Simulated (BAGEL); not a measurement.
# SiH3Cl (chlorosilane) at HF/6-31G(d) (density fitting with qzvpp-jkfit, spherical functions)

What is the electronic atomisation energy of SiH3Cl (chlorosilane) at HF/6-31G* (density fitting with qzvpp-jkfit, spherical functions)? 

The results are computed with BAGEL 1.2.2.

19 further runs of the same task are left out: 4 that didn't finish, 15 set aside as unsound or not needed.

**The experiment to reproduce.**

NIST CCCBDB quotes, for the gas: dipole moment 1.31 D.

The runs below are set against these values where they give the same quantity.

## Step 1: The molecule

The species is SiH3Cl (5 atoms), meant as a singlet with charge 0. SMILES: `[SiH3]Cl`. Geometry: relaxed at PBE0-D4/def2-TZVP.

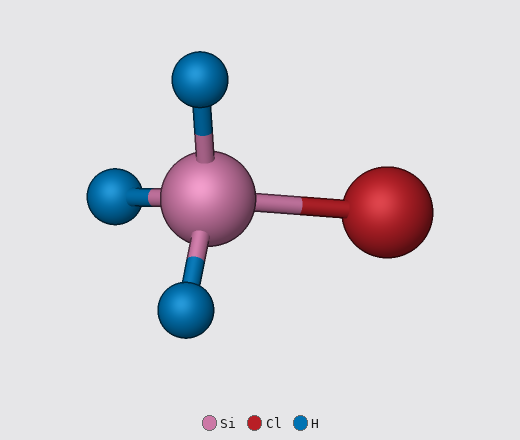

Viewed from a chosen angle; silicon pink, chlorine red, hydrogen blue.

## Step 2: A single-point energy at HF/6-31G(d) (density fitting with qzvpp-jkfit, spherical functions)

The input, hf.json:

```json
{ "bagel" : [

{
  "title" : "molecule",
  "basis" : "6-31gs.json",
  "df_basis" : "qzvpp-jkfit",
  "angstrom" : true,
  "geometry" : [
    { "atom" : "Si", "xyz" : [      -0.112000,       0.018600,      -0.030900 ] },
    { "atom" : "Cl", "xyz" : [       1.838300,      -0.513500,       0.329900 ] },
    { "atom" : "H", "xyz" : [      -0.950900,      -0.488300,       1.079100 ] },
    { "atom" : "H", "xyz" : [      -0.534700,      -0.585700,      -1.314900 ] },
    { "atom" : "H", "xyz" : [      -0.190800,       1.495400,      -0.104700 ] }
  ]
},

{ "title" : "hf" },

{ "title" : "print", "file" : "orbitals.molden", "orbitals" : true }

]}
```

The basis set 6-31G* is read from a file made from the Basis Set Exchange's data (not shown).

Launch:

```sh
$ BAGEL_NUM_THREADS=1 BAGEL hf.json > hf.out
```

The program printed:

```text
* using 1 threads per process

  ===============================================================
  ===============================================================

  *** Geometry ***

  { "atom" : "Si", "xyz" : [     -0.211649,      0.035149,     -0.058393 ] },
  { "atom" : "Cl", "xyz" : [      3.473884,     -0.970374,      0.623421 ] },
  { "atom" : "H", "xyz" : [     -1.796941,     -0.922753,      2.039203 ] },
  { "atom" : "H", "xyz" : [     -1.010437,     -1.106813,     -2.484801 ] },
  { "atom" : "H", "xyz" : [     -0.360560,      2.825896,     -0.197854 ] },

  Number of auxiliary basis functions:      310

  Since a DF basis is specified, we compute 2- and 3-index integrals:
    o Being stored without compression. Storage requirement is 0.004 GB

  Number of basis functions:       42
  Number of electrons      :       34

    * METHOD: MOLECULE                             0.08

  *** RHF ***

  === Nuclear Repulsion ===
    86.3372182166

      * DIIS with orbital gradients will be used.

  === RHF iteration (6-31gs.json) ===
      0       -750.13710531          0.01236624           0.01
      1       -750.17602888          0.00405647           0.01
      2       -750.18013648          0.00112326           0.01
      3       -750.18049444          0.00010334           0.01
      4       -750.18049787          0.00001847           0.01
      5       -750.18049799          0.00000484           0.01
      6       -750.18049800          0.00000133           0.01
      7       -750.18049800          0.00000026           0.01
      8       -750.18049800          0.00000005           0.01
      9       -750.18049800          0.00000002           0.01
     10       -750.18049800          0.00000000           0.01
    * SCF iteration converged.

    * Permanent dipole moment:
           (    0.723589,    -0.197473,     0.133964) a.u.

    * METHOD: HF                                   0.20

    * METHOD: PRINT                                0.01

  ===============================================================
```

Wall time 0.41 s (1 thread of Arm Neoverse V1, shared host).

## Step 3: The Cl atom, same level

The input, calc.json:

```json
{ "bagel" : [

{
  "title" : "molecule",
  "basis" : "6-31gs.json",
  "df_basis" : "qzvpp-jkfit",
  "angstrom" : true,
  "geometry" : [
    { "atom" : "Cl", "xyz" : [    0.000000,    0.000000,    0.000000 ] }
  ]
},
{
  "title" : "uhf",
  "charge" : 0,
  "nopen" : 1
},
{
  "title" : "print",
  "file" : "orbitals.molden",
  "orbitals" : true
}

]}
```

The basis set 6-31G* is read from a file made from the Basis Set Exchange's data (not shown).

Run the same way, it converges to -459.44651 Eh (log not shown).

## Step 4: The H atom, same level

The input, input.json:

```json
{ "bagel" : [

{
  "title" : "molecule",
  "basis" : "6-31gs.json",
  "df_basis" : "qzvpp-jkfit",
  "angstrom" : "true",
  "geometry" : [
    { "atom" : "H", "xyz" : [    0.000000,    0.000000,    0.000000 ] }
  ]
},
{
  "title" : "uhf",
  "nopen" : 1
},
{
  "title" : "print",
  "file" : "orbitals.molden",
  "orbitals" : "true"
}

]}
```

The basis set 6-31G* is read from a file made from the Basis Set Exchange's data (not shown).

Run the same way, it converges to -0.49823 Eh (log not shown).

## Step 5: The Si atom

The input, input.json:

```json
{ "bagel" : [

{
  "title" : "molecule",
  "basis" : "6-31gs.json",
  "df_basis" : "qzvpp-jkfit",
  "angstrom" : true,
  "geometry" : [
    { "atom" : "Si", "xyz" : [       0.000000,       0.000000,       0.000000 ] }
  ]
},

{ "title" : "uhf", "nopen" : 2 },

{ "title" : "print", "file" : "orbitals.molden", "orbitals" : true }

]}
```

The basis set 6-31G* is read from a file made from the Basis Set Exchange's data (not shown).

Launch:

```sh
$ BAGEL_NUM_THREADS=1 BAGEL input.json > input.out
```

The program printed:

```text
* using 1 threads per process

  ===============================================================
  ===============================================================

  *** Geometry ***

  { "atom" : "Si", "xyz" : [      0.000000,      0.000000,      0.000000 ] },

  Number of auxiliary basis functions:      128

  Since a DF basis is specified, we compute 2- and 3-index integrals:
    o Being stored without compression. Storage requirement is 0.000 GB

  Number of basis functions:       18
  Number of electrons      :       14

    * METHOD: MOLECULE                             0.02

  *** Open-shell HF ***

  === Nuclear Repulsion ===
     0.0000000000

      * DIIS with orbital gradients will be used.

  === UHF iteration (6-31gs.json) ===
      0       -288.81512241          0.00881334           0.00
      1       -288.82896535          0.00306527           0.00
      2       -288.83063986          0.00115585           0.00
      3       -288.83100569          0.00013738           0.00
      4       -288.83101672          0.00001394           0.00
      5       -288.83101720          0.00000272           0.00
      6       -288.83101724          0.00000033           0.00
      7       -288.83101724          0.00000005           0.00
      8       -288.83101724          0.00000000           0.00
    * SCF iteration converged.

    * S^2 (UHF) is 2.0060

    * Permanent dipole moment:
           (   -0.000000,     0.000000,    -0.000000) a.u.

    * METHOD: UHF                                  0.03

    * METHOD: PRINT                                0.00

  ===============================================================
```

It took 0.18 s on 1 thread of Arm Neoverse V1, shared host.

## Step 6: Outcome

Level: HF/6-31G* (density fitting with qzvpp-jkfit, spherical functions).

| quantity | value |
| --- | --- |
| molecule: total energy | -750.18050 Eh |
| molecule: dipole moment | 1.94 D |
| molecule: HOMO energy | -12.27 eV |
| molecule: LUMO energy | 3.09 eV |
| molecule: HOMO–LUMO gap | 15.37 eV |
| Cl atom: total energy | -459.44651 Eh |
| Cl atom: dipole moment | 0.00 D |
| Cl atom: ⟨S²⟩ | 0.755 |
| H atom: total energy | -0.49823 Eh |
| H atom: dipole moment | 0.00 D |
| H atom: ⟨S²⟩ | 0.750 |
| Si atom: total energy | -288.83102 Eh |
| Si atom: dipole moment | 0.00 D |
| Si atom: ⟨S²⟩ | 2.006 |
| electronic atomisation energy | 11.110 eV |

Taking the molecule apart into free atoms costs 11.11 eV (1072 kJ/mol), before zero-point energy and without spin-orbit coupling. Hartree–Fock lacks the correlation of the bonding pairs, which as a rule makes this value much too low; in minimal bases other errors can mask that. At HF/6-31G*: Experiment gives 1.31 D for the dipole moment (NIST CCCBDB), so the computed value is 0.63 D (48 %) too high.
